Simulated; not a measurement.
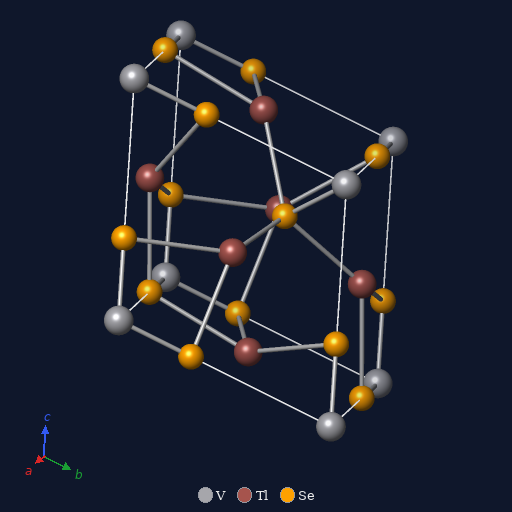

System: Tl₃VSe₄, space group I-43m (No. 217). The picture shows the cell.

Input of the run:
```
crystal:
  lattice:
    - [-3.8646128582, 3.8646128582, 3.8646128582]
    - [3.8646128582, -3.8646128582, 3.8646128582]
    - [3.8646128582, 3.8646128582, -3.8646128582]
  atoms:
    - { symbol: V, position: [0.0, 0.0, 0.0] }
    - { symbol: Tl, position: [0.5, 0.5, 0.0] }
    - { symbol: Tl, position: [0.5, 0.0, 0.5] }
    - { symbol: Tl, position: [0.0, 0.5, 0.5] }
    - { symbol: Se, position: [0.6593294393, 0.6593294393, 0.6593294393] }
    - { symbol: Se, position: [0.3406705607, 0.0, 0.0] }
    - { symbol: Se, position: [0.0, 0.3406705607, 0.0] }
    - { symbol: Se, position: [0.0, 0.0, 0.3406705607] }
kpoints:
  mp_grid: { grid: [4, 4, 4] }
hamiltonian:
  xc: r2scan
scf:
  occupations: { method: fixed }
dielectric: {}
```

Command:
```bash
dft run input.yaml --threads 4 --pin off --max-ram 5529MiB --backend cpu --events-out ev --progress --plain --runs-dir out
```

How it was computed, with an electronic-structure code: Born effective charges by linear response at the zone centre, in units of the proton charge, Cartesian axes of the given cell; DFT, r2SCAN, plane waves, PAW. Level: r2SCAN, no spin polarisation.

```json
{"setting": "periodic directions", "value": "3"}
{"setting": "potentials", "value": "PAW"}
{"setting": "wave cutoff", "value": "500 eV"}
{"setting": "k mesh", "value": "4×4×4"}
```

Describe the result: the mean Born effective charge of each atom. The cases: V; Tl 1; Tl 2; Tl 3; Se 1; Se 2; Se 3; Se 4.

Tl 1, Tl 2 and Tl 3 share the largest size, 2.24 e, and the charges add up to 0.00 e. Tl 1, Tl 2 and Tl 3 are equally anisotropic; for Tl 1: its diagonal components run from 1.35 to 4.02 e.

```json
{"atom": "V", "mean Born effective charge (e)": "1.18", "Born charge xx (e)": "1.177", "Born charge zz (e)": "1.177"}
{"atom": "Tl 1", "mean Born effective charge (e)": "2.24", "Born charge xx (e)": "1.347", "Born charge zz (e)": "4.019"}
{"atom": "Tl 2", "mean Born effective charge (e)": "2.24", "Born charge xx (e)": "1.347", "Born charge zz (e)": "1.347"}
{"atom": "Tl 3", "mean Born effective charge (e)": "2.24", "Born charge xx (e)": "4.019", "Born charge zz (e)": "1.347"}
{"atom": "Se 1", "mean Born effective charge (e)": "-1.97", "Born charge xx (e)": "-1.973", "Born charge zz (e)": "-1.973"}
{"atom": "Se 2", "mean Born effective charge (e)": "-1.97", "Born charge xx (e)": "-1.973", "Born charge zz (e)": "-1.973"}
{"atom": "Se 3", "mean Born effective charge (e)": "-1.97", "Born charge xx (e)": "-1.973", "Born charge zz (e)": "-1.973"}
{"atom": "Se 4", "mean Born effective charge (e)": "-1.97", "Born charge xx (e)": "-1.973", "Born charge zz (e)": "-1.973"}
```

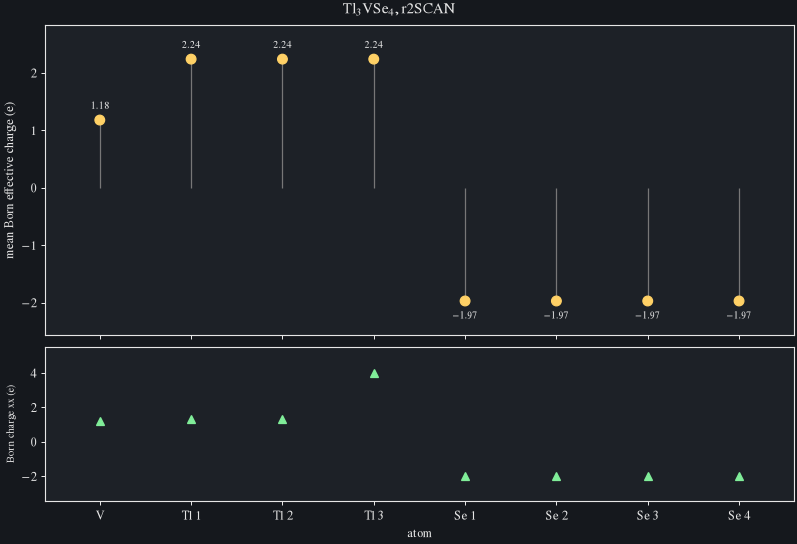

Timing: the run behind this (8 atoms in its input) took 3.6 min on 4 threads of Arm Neoverse V1, with a peak memory of 3.2 GiB. The host was shared with other jobs. The program was a development build.
